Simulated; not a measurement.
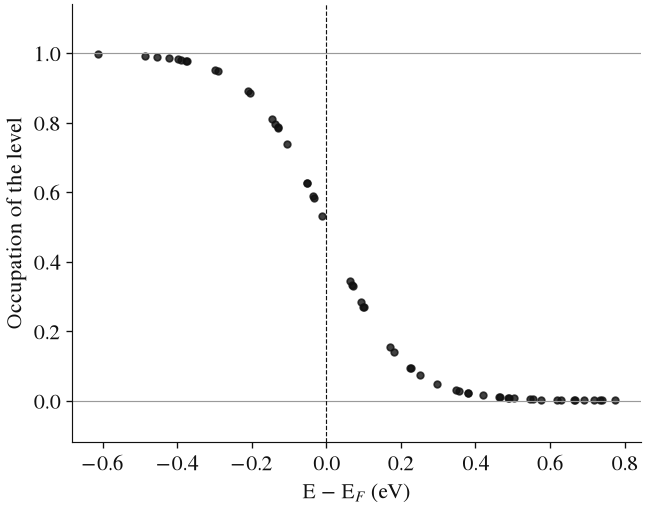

Occupations of the one-electron levels of the k mesh against their energy, from a run on TiRh, space group P4/mmm (No. 123), 2 atoms in the cell, with the program.

Q: Which smearing scheme was used (Fermi-Dirac, Gaussian, Methfessel-Paxton or cold), and about what width?

A: Fermi-Dirac smearing with a width of 0.1 eV. The occupations stay between 0 and 1 and have long exponential tails; the slope at the Fermi level is 1/(4 × width).

Time and hardware: the run behind this (2 atoms in its input) took 0.81 s of wall time on one thread (processor not recorded). The program was a development build.
